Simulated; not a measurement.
# RbBr: band edges against volume, part 2 of 3

Aim: follow the gap, extrema and masses of RbBr with volume.

DFT LDA, scalar-relativistic, plane waves, PAW.

So far, gap on the ground-state mesh (eV): step 2 (the cell as tabulated) 3.95; step 3 (V/V0 1.06) 3.82.

The database entry behind the starting cell differs from later determinations by our own check (about 0.5 % short), so it need not match the best structure at ambient conditions.

**5. Curvature at the band edges, V/V0 1.06**

The curvature is taken from levels at small steps around each extremum, in 13 directions and at two step lengths.

File input.yaml:

```yaml
crystal:
  lattice:
    - [0.0, 3.4942131424, 3.4942131424]
    - [3.4942131424, 0.0, 3.4942131424]
    - [3.4942131424, 3.4942131424, 0.0]
  atoms:
    - { symbol: Rb, position: [0.0, 0.0, 0.0] }
    - { symbol: Br, position: [0.5, 0.5, 0.5] }
kpoints:
  mp_grid: { grid: [6, 6, 6] }
hamiltonian:
  xc: lda
scf:
  occupations: { method: gaussian, width: 0.01 }
  n_extra_bands: 8
output:
  eigenvalues: true
  eigenstates:
    kpoints:
      - [0.0, 0.0, 0.0]
      - [0.0, 0.00444897, 0.00444897]
      - [0.00444897, 0.0, 0.00444897]
      - [0.00444897, 0.00444897, 0.0]
      - [0.003145897, 0.003145897, 0.006291794]
      - [-0.003145897, 0.003145897, 0.0]
      - [0.003145897, 0.006291794, 0.003145897]
      - [-0.003145897, 0.0, 0.003145897]
      [... 98 more points cut here ...]
checkpoint:
  read: start.run
  write: ck
  compress: false
  write_wavefunctions: false
  write_every: 100000
```

Command:

```bash
dft run input.yaml --threads 4 --pin off --max-ram 8192MiB --backend cpu --events-out ev --progress --plain --runs-dir out
```

Numbers of over 12 decimals in the logs are rounded to 6 here.

The log of the run:

```text
[...]
Crystal: 2 atoms, lattice volume = 85.325 Å³
Basis set: ecut = 420 eV, 1687 PW (Γ)
Bands: 16, of which v1, the nominal top of the filled ones, is band 8 counted from 1 (7 counted from 0)
Symmetry: 48 space group operations
[...]
k-points: 16 of 216
[...]
SCF iter   2: F=-5868.053824 eV  HF=-5868.053824 eV  |F-HF|=2.03e-10  |Δ(HF+E_count)|=   4.16e-8  Δρ=7.81e-7  dr2=4.76e-10  ethr=6.62e-11  ⟨swp⟩=5.9  Hψ=1073  notcnv=0
SCF 1 converged in 2 iterations: F = -5868.053824 eV  dr2 = 4.76e-10
[...]
SCF converged after 2 iterations
Free energy (F): -5868.053824 eV
[...]
Internal energy: -5868.053824 eV  (E = F + TS)
E sigma→0 (E₀):  -5868.053824 eV
Fermi energy:    2.458045 eV
[...]
--- Band table (eV; the first three rows and the last of 16) ---
  k-point 0: bands = [... 4 lower, -7.9885, 0.5500, 0.5500, 0.5500, 4.3661, 7.5727, 7.5727, 7.5727, ... 4 higher]
  k-point 1: bands = [... 4 lower, -7.9820, 0.2503, 0.4646, 0.4646, 4.9916, 7.4026, 7.8848, 7.8848, ... 4 higher]
  k-point 2: bands = [... 4 lower, -7.9693, -0.2135, 0.3043, 0.3043, 6.2367, 7.4534, 8.7507, 8.7507, ... 4 higher]
  k-point 15: bands = [... 4 lower, -7.9967, 0.1267, 0.1587, 0.2835, 6.5669, 7.8527, 8.0815, 9.0202, ... 4 higher]
```

Run time: 1.3 s. Hardware: 4 threads of Intel Xeon Platinum 8488C (Sapphire Rapids), shared host; peak memory 0.42 GiB.

Numbers from this step:

```
gap                             : 3.816 eV
least direct gap at the extrema : 3.816 eV
```

Principal masses from central differences at 0.008 and 0.03 1/Å; none where several bands meet, where no mass tensor could be fitted or where the gap at the point is too small for a parabola. Band extrema:

```
      band  point  k1  k2  k3  valleys in the zone  degeneracy  E - E_VBM (eV)  direct gap there (eV)  m1 (m_e)  m2 (m_e)  m3 (m_e)  DOS mass of one valley (m_e)  conductivity mass (m_e)  non-parabolicity (1/eV)
conduction      Γ   0   0   0                    1           1           3.816                  3.816     0.364     0.364     0.364                         0.364                    0.364                        -
   valence      Γ   0   0   0                    1           3               0                  3.816         -         -         -                             -                        -                        -
```

Cartesian directions of the cell. Directional masses, by row:

```
      band  point  branch from the edge  offset from the edge (eV)  m along 100 (m_e)  m along 010 (m_e)  m along 001 (m_e)  m along 110 (m_e)  m along 101 (m_e)  m along 011 (m_e)  m along 111 (m_e)
conduction      Γ                     1                          0              0.364              0.364              0.364              0.364              0.364              0.364              0.364
   valence      Γ                     1                          0               5.29               5.29               5.29               5.26               5.26               5.26               2.69
   valence      Γ                     2                          0               5.29               5.29               5.29               2.16               2.16               2.16               2.69
   valence      Γ                     3                          0              0.556              0.556              0.556              0.658              0.658              0.658              0.699
```

The band alignment (eV, zero at the valence-band maximum):

```
              energy (eV)
conduction Γ         3.82
   valence Γ         0.00
   valence Γ         0.00
   valence Γ         0.00
```

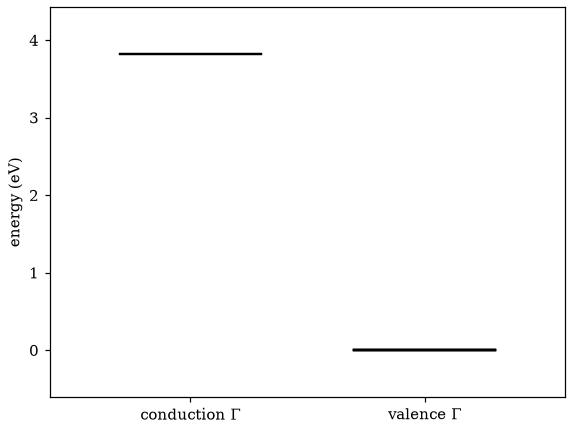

Band alignment.

At V/V0 = 1.06 the gap is 3.82 eV, from Γ to Γ.

**6. Another volume, V/V0 1.03**

The next volume of the series.

The cell differs from the one that the last finished run ended in (a 4.942 → 4.894 Å, b 4.942 → 4.894 Å, c 4.942 → 4.894 Å).

File input.yaml:

```yaml
crystal:
  lattice:
    - [0.0, 3.4609328999, 3.4609328999]
    - [3.4609328999, 0.0, 3.4609328999]
    - [3.4609328999, 3.4609328999, 0.0]
  atoms:
    - { symbol: Rb, position: [0.0, 0.0, 0.0] }
    - { symbol: Br, position: [0.5, 0.5, 0.5] }
kpoints:
  mp_grid: { grid: [6, 6, 6] }
hamiltonian:
  xc: lda
scf:
  occupations: { method: gaussian, width: 0.02 }
output:
  forces: true
  stress: true
  eigenvalues: true
```

The log of the run:

```text
[...]
Crystal: 2 atoms, lattice volume = 82.910 Å³
Basis set: ecut = 420 eV, 1639 PW (Γ)
Bands: 12, of which v1, the nominal top of the filled ones, is band 8 counted from 1 (7 counted from 0)
Symmetry: 48 space group operations
[...]
k-points: 16 of 216
[...]
P = ⅓ Tr σ = -1.5467 GPa (-15.467 kbar)
--- Band table (eV; the first three rows and the last of 16) ---
  k-point 0: bands = [... 4 lower, -7.7474, 0.7322, 0.7322, 0.7322, 4.6128, 7.7656, 7.7656, 7.7656]
  k-point 1: bands = [... 4 lower, -7.7394, 0.4166, 0.6401, 0.6401, 5.2581, 7.5993, 8.0868, 8.0868]
  k-point 2: bands = [... 4 lower, -7.7235, -0.0701, 0.4679, 0.4679, 6.5176, 7.6866, 8.9795, 8.9795]
  k-point 15: bands = [... 4 lower, -7.7554, 0.3001, 0.3195, 0.4598, 6.7501, 8.1567, 8.3357, 9.3194]
[key lines of the parts left out:]
SCF converged after 6 iterations
Free energy (F): -5868.079132 eV
Fermi energy:    2.672579 eV
```

It took 0.38 s on 4 threads; peak memory 0.39 GiB; 0.98 s of CPU time.

The run ends at a pressure of -1.55 GPa.

**7. Band mesh and path, V/V0 1.03**

input.yaml, the sections that differ from step 6:

```yaml
kpoints:
  mp_grid: { grid: [6, 6, 6] }
  band_path:
    path:
      - [[0.0, 0.0, 0.0], [0.5, 0.0, 0.5], [0.625, 0.25, 0.625]]
      - [[0.375, 0.375, 0.75], [0.0, 0.0, 0.0], [0.5, 0.5, 0.5], [0.5, 0.25, 0.75], [0.5, 0.0, 0.5]]
    npoints: 8
scf:
  occupations: { method: gaussian, width: 0.01 }
  n_extra_bands: 8
output:
  eigenvalues: true
  boltztrap: { nscf_kmesh: [12, 12, 12] }
checkpoint:
  read: start.run
  write: ck
  compress: false
  write_wavefunctions: false
  write_every: 100000
# crystal, hamiltonian: as in step 6
```

The log of the run:

```text
[...]
Crystal: 2 atoms, lattice volume = 82.910 Å³
Basis set: ecut = 420 eV, 1639 PW (Γ)
Bands: 16, of which v1, the nominal top of the filled ones, is band 8 counted from 1 (7 counted from 0)
Symmetry: 48 space group operations
[...]
k-points: 16 of 216
[...]
--- Band table (eV; the first three rows and the last of 16) ---
  k-point 0: bands = [... 4 lower, -7.7474, 0.7322, 0.7322, 0.7322, 4.6128, 7.7656, 7.7656, 7.7656, ... 4 higher]
  k-point 1: bands = [... 4 lower, -7.7393, 0.4166, 0.6401, 0.6401, 5.2581, 7.5993, 8.0868, 8.0868, ... 4 higher]
  k-point 2: bands = [... 4 lower, -7.7235, -0.0701, 0.4679, 0.4679, 6.5176, 7.6866, 8.9795, 8.9795, ... 4 higher]
  k-point 15: bands = [... 4 lower, -7.7554, 0.3001, 0.3195, 0.4598, 6.7501, 8.1567, 8.3357, 9.3194, ... 4 higher]
[key lines of the parts left out:]
SCF converged after 2 iterations
Free energy (F): -5868.079132 eV
Fermi energy:    2.672544 eV
```

It took 1.1 s on 4 threads; peak memory 0.39 GiB.

Electronic bands along the path, in eV, zero at the Fermi level of the run; v1 is the highest filled band, c1 the lowest empty one:

```
    point     v3     v2     v1    c1    c2    c3    c4
        Γ  -1.94  -1.94  -1.94  1.94  5.09  5.09  5.09
        X  -2.43  -2.10  -2.10  3.40  4.74  6.73  7.07
        U  -2.44  -2.37  -2.20  4.10  5.72  5.81  6.57
jump to K  -2.44  -2.37  -2.20  4.10  5.72  5.81  6.57
        Γ  -1.94  -1.94  -1.94  1.94  5.09  5.09  5.09
        L  -2.94  -2.29  -2.29  4.45  5.36  7.24  7.24
        W  -2.43  -2.30  -2.30  4.82  4.82  5.90  6.30
        X  -2.43  -2.10  -2.10  3.40  4.74  6.73  7.07
```

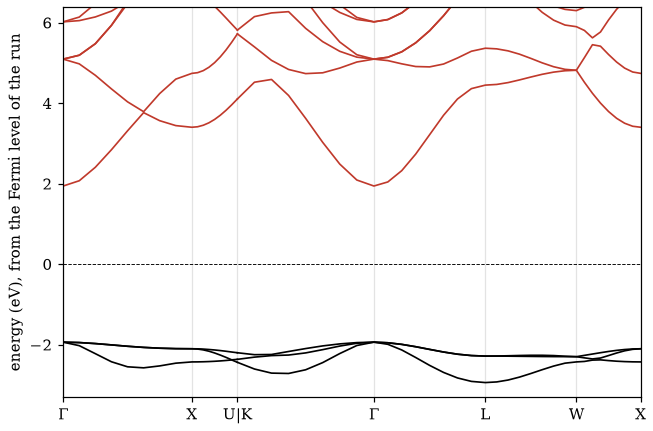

Electronic bands along the path; lines of filled and empty bands in two colours.

On this path the gap is direct, 3.88 eV, with the valence top at Γ and the conduction bottom at Γ.

**8. Effective masses, V/V0 1.03**

input.yaml, the sections that differ from step 7:

```yaml
kpoints:
  mp_grid: { grid: [6, 6, 6] }
output:
  eigenvalues: true
  eigenstates:
    kpoints:
      - [0.0, 0.0, 0.0]
      - [0.0, 0.004406597, 0.004406597]
      - [0.004406597, 0.0, 0.004406597]
      - [0.004406597, 0.004406597, 0.0]
      - [0.003115934, 0.003115934, 0.006231869]
      - [-0.003115934, 0.003115934, 0.0]
      - [0.003115934, 0.006231869, 0.003115934]
      - [-0.003115934, 0.0, 0.003115934]
      [... 98 more points cut here ...]
# crystal, hamiltonian, scf, checkpoint: as in step 7
```

The log of the run:

```text
[...]
Crystal: 2 atoms, lattice volume = 82.910 Å³
Basis set: ecut = 420 eV, 1639 PW (Γ)
Bands: 16, of which v1, the nominal top of the filled ones, is band 8 counted from 1 (7 counted from 0)
Symmetry: 48 space group operations
[...]
k-points: 16 of 216
[...]
--- Band table (eV; the first three rows and the last of 16) ---
  k-point 0: bands = [... 4 lower, -7.7474, 0.7322, 0.7322, 0.7322, 4.6128, 7.7656, 7.7656, 7.7656, ... 4 higher]
  k-point 1: bands = [... 4 lower, -7.7393, 0.4166, 0.6401, 0.6401, 5.2581, 7.5993, 8.0868, 8.0868, ... 4 higher]
  k-point 2: bands = [... 4 lower, -7.7235, -0.0701, 0.4679, 0.4679, 6.5176, 7.6866, 8.9795, 8.9795, ... 4 higher]
  k-point 15: bands = [... 4 lower, -7.7554, 0.3001, 0.3195, 0.4598, 6.7501, 8.1567, 8.3357, 9.3194, ... 4 higher]
[key lines of the parts left out:]
SCF converged after 2 iterations
Free energy (F): -5868.079132 eV
Fermi energy:    2.672544 eV
```

It took 1.5 s on 4 threads; peak memory 0.41 GiB; 5.1 s of CPU time.

Principal masses from central differences at 0.008 and 0.03 1/Å; none where several bands meet, where no mass tensor could be fitted or where the gap at the point is too small for a parabola. Band extrema:

```
      band  point  k1  k2  k3  valleys in the zone  degeneracy  E - E_VBM (eV)  direct gap there (eV)  m1 (m_e)  m2 (m_e)  m3 (m_e)  DOS mass of one valley (m_e)  conductivity mass (m_e)  non-parabolicity (1/eV)
conduction      Γ   0   0   0                    1           1           3.881                  3.881     0.358     0.358     0.358                         0.358                    0.358                        -
   valence      Γ   0   0   0                    1           3               0                  3.881         -         -         -                             -                        -                        -
```

At V/V0 = 1.03 the gap is 3.88 eV, from Γ to Γ, against 3.82 eV (Γ to Γ) at 1.06.

**9. Another volume, V/V0 0.97**

The next volume of the series.

The cell differs from the one that the last finished run ended in (a 4.894 → 4.798 Å, b 4.894 → 4.798 Å, c 4.894 → 4.798 Å).

File input.yaml:

```yaml
crystal:
  lattice:
    - [0.0, 3.3923814715, 3.3923814715]
    - [3.3923814715, 0.0, 3.3923814715]
    - [3.3923814715, 3.3923814715, 0.0]
  atoms:
    - { symbol: Rb, position: [0.0, 0.0, 0.0] }
    - { symbol: Br, position: [0.5, 0.5, 0.5] }
kpoints:
  mp_grid: { grid: [6, 6, 6] }
hamiltonian:
  xc: lda
scf:
  occupations: { method: gaussian, width: 0.02 }
output:
  forces: true
  stress: true
  eigenvalues: true
```

The log of the run:

```text
[...]
Crystal: 2 atoms, lattice volume = 78.081 Å³
Basis set: ecut = 420 eV, 1471 PW (Γ)
Bands: 12, of which v1, the nominal top of the filled ones, is band 8 counted from 1 (7 counted from 0)
Symmetry: 48 space group operations
[...]
k-points: 16 of 216
[...]
P = ⅓ Tr σ = -0.8402 GPa (-8.402 kbar)
--- Band table (eV; the first three rows and the last of 16) ---
  k-point 0: bands = [... 4 lower, -7.2270, 1.1376, 1.1376, 1.1376, 5.1613, 8.1841, 8.1841, 8.1841]
  k-point 1: bands = [... 4 lower, -7.2149, 0.7865, 1.0298, 1.0298, 5.8490, 8.0267, 8.5251, 8.5251]
  k-point 2: bands = [... 4 lower, -7.1907, 0.2488, 0.8298, 0.8298, 7.1295, 8.2018, 9.4755, 9.4755]
  k-point 15: bands = [... 4 lower, -7.2344, 0.6765, 0.6905, 0.8547, 7.1480, 8.8210, 8.8867, 9.9711]
[key lines of the parts left out:]
SCF converged after 6 iterations
Free energy (F): -5868.115844 eV
Fermi energy:    3.149512 eV
```

Run time: 0.55 s. Hardware: 4 threads; peak memory 0.38 GiB.

The run ends at a pressure of -0.84 GPa.

**10. Bands over the whole zone, V/V0 0.97**

input.yaml, the sections that differ from step 9:

```yaml
kpoints:
  mp_grid: { grid: [6, 6, 6] }
  band_path:
    path:
      - [[0.0, 0.0, 0.0], [0.5, 0.0, 0.5], [0.625, 0.25, 0.625]]
      - [[0.375, 0.375, 0.75], [0.0, 0.0, 0.0], [0.5, 0.5, 0.5], [0.5, 0.25, 0.75], [0.5, 0.0, 0.5]]
    npoints: 8
scf:
  occupations: { method: gaussian, width: 0.01 }
  n_extra_bands: 8
output:
  eigenvalues: true
  boltztrap: { nscf_kmesh: [12, 12, 12] }
checkpoint:
  read: start.run
  write: ck
  compress: false
  write_wavefunctions: false
  write_every: 100000
# crystal, hamiltonian: as in step 9
```

The log of the run:

```text
[...]
Crystal: 2 atoms, lattice volume = 78.081 Å³
Basis set: ecut = 420 eV, 1471 PW (Γ)
Bands: 16, of which v1, the nominal top of the filled ones, is band 8 counted from 1 (7 counted from 0)
Symmetry: 48 space group operations
[...]
k-points: 16 of 216
[...]
--- Band table (eV; the first three rows and the last of 16) ---
  k-point 0: bands = [... 4 lower, -7.2270, 1.1376, 1.1376, 1.1376, 5.1613, 8.1841, 8.1841, 8.1841, ... 4 higher]
  k-point 1: bands = [... 4 lower, -7.2148, 0.7865, 1.0298, 1.0298, 5.8490, 8.0267, 8.5251, 8.5251, ... 4 higher]
  k-point 2: bands = [... 4 lower, -7.1907, 0.2488, 0.8298, 0.8298, 7.1295, 8.2018, 9.4755, 9.4755, ... 4 higher]
  k-point 15: bands = [... 4 lower, -7.2343, 0.6765, 0.6905, 0.8547, 7.1480, 8.8210, 8.8867, 9.9711, ... 4 higher]
[key lines of the parts left out:]
SCF converged after 2 iterations
Free energy (F): -5868.115844 eV
Fermi energy:    3.149474 eV
```

It took 1 s on 4 threads; peak memory 0.36 GiB; 3.3 s of CPU time.

**11. Curvature at the band edges, V/V0 0.97**

input.yaml, the sections that differ from step 10:

```yaml
kpoints:
  mp_grid: { grid: [6, 6, 6] }
output:
  eigenvalues: true
  eigenstates:
    kpoints:
      - [0.0, 0.0, 0.0]
      - [0.0, 0.004319314, 0.004319314]
      - [0.004319314, 0.0, 0.004319314]
      - [0.004319314, 0.004319314, 0.0]
      - [0.003054216, 0.003054216, 0.006108433]
      - [-0.003054216, 0.003054216, 0.0]
      - [0.003054216, 0.006108433, 0.003054216]
      - [-0.003054216, 0.0, 0.003054216]
      [... 98 more points cut here ...]
# crystal, hamiltonian, scf, checkpoint: as in step 10
```

The log of the run:

```text
[...]
Crystal: 2 atoms, lattice volume = 78.081 Å³
Basis set: ecut = 420 eV, 1471 PW (Γ)
Bands: 16, of which v1, the nominal top of the filled ones, is band 8 counted from 1 (7 counted from 0)
Symmetry: 48 space group operations
[...]
k-points: 16 of 216
[...]
--- Band table (eV; the first three rows and the last of 16) ---
  k-point 0: bands = [... 4 lower, -7.2270, 1.1376, 1.1376, 1.1376, 5.1613, 8.1841, 8.1841, 8.1841, ... 4 higher]
  k-point 1: bands = [... 4 lower, -7.2148, 0.7865, 1.0298, 1.0298, 5.8490, 8.0267, 8.5251, 8.5251, ... 4 higher]
  k-point 2: bands = [... 4 lower, -7.1907, 0.2488, 0.8298, 0.8298, 7.1295, 8.2018, 9.4755, 9.4755, ... 4 higher]
  k-point 15: bands = [... 4 lower, -7.2343, 0.6765, 0.6905, 0.8547, 7.1480, 8.8210, 8.8867, 9.9711, ... 4 higher]
[key lines of the parts left out:]
SCF converged after 2 iterations
Free energy (F): -5868.115844 eV
Fermi energy:    3.149474 eV
```

It took 1.3 s on 4 threads; peak memory 0.41 GiB; 4.5 s of CPU time.

Principal masses from central differences at 0.008 and 0.03 1/Å; none where several bands meet, where no mass tensor could be fitted or where the gap at the point is too small for a parabola. Band extrema:

```
      band  point  k1  k2  k3  valleys in the zone  degeneracy  E - E_VBM (eV)  direct gap there (eV)  m1 (m_e)  m2 (m_e)  m3 (m_e)  DOS mass of one valley (m_e)  conductivity mass (m_e)  non-parabolicity (1/eV)
conduction      Γ   0   0   0                    1           1           4.024                  4.024     0.346     0.346     0.346                         0.346                    0.346                        -
   valence      Γ   0   0   0                    1           3               0                  4.024         -         -         -                             -                        -                        -
```

At V/V0 = 0.97 the gap is 4.02 eV, from Γ to Γ, against 3.88 eV (Γ to Γ) at 1.03.

**12. Another volume, V/V0 0.94**

The next volume of the series.

The cell differs from the one that the last finished run ended in (a 4.798 → 4.748 Å, b 4.798 → 4.748 Å, c 4.798 → 4.748 Å).

File input.yaml:

```yaml
crystal:
  lattice:
    - [0.0, 3.3570415946, 3.3570415946]
    - [3.3570415946, 0.0, 3.3570415946]
    - [3.3570415946, 3.3570415946, 0.0]
  atoms:
    - { symbol: Rb, position: [0.0, 0.0, 0.0] }
    - { symbol: Br, position: [0.5, 0.5, 0.5] }
kpoints:
  mp_grid: { grid: [6, 6, 6] }
hamiltonian:
  xc: lda
scf:
  occupations: { method: gaussian, width: 0.02 }
output:
  forces: true
  stress: true
  eigenvalues: true
```

The log of the run:

```text
[...]
Crystal: 2 atoms, lattice volume = 75.666 Å³
Basis set: ecut = 420 eV, 1459 PW (Γ)
Bands: 12, of which v1, the nominal top of the filled ones, is band 8 counted from 1 (7 counted from 0)
Symmetry: 48 space group operations
[...]
k-points: 16 of 216
[...]
P = ⅓ Tr σ = -0.3632 GPa (-3.632 kbar)
--- Band table (eV; the first three rows and the last of 16) ---
  k-point 0: bands = [... 4 lower, -6.9457, 1.3635, 1.3635, 1.3635, 5.4669, 8.4116, 8.4116, 8.4116]
  k-point 1: bands = [... 4 lower, -6.9307, 0.9926, 1.2464, 1.2464, 6.1775, 8.2595, 8.7634, 8.7634]
  k-point 2: bands = [... 4 lower, -6.9011, 0.4264, 1.0303, 1.0303, 7.4621, 8.4885, 9.7450, 9.7450]
  k-point 15: bands = [... 4 lower, -6.9523, 0.8752, 0.9109, 1.0765, 7.3647, 9.1847, 9.1859, 10.3269]
[key lines of the parts left out:]
SCF converged after 6 iterations
Free energy (F): -5868.125035 eV
Fermi energy:    3.415232 eV
```

The job ended after 0.37 s (4 threads; peak memory 0.36 GiB).

The run ends at a pressure of -0.36 GPa.

(Continued in part 3 of 3.)

[Launcher and loader lines and one remark on files are left out of these logs.]

[Logs are printed without paths, hosts, clocks, repeated set-up lines and the standing remarks that a program may print on its own settings, such as how far it seeks lower states.]

[Hosts, paths, dates, database ids (printed as entryN), source tags and the programs' standing remarks are cut or masked in the printed files.]
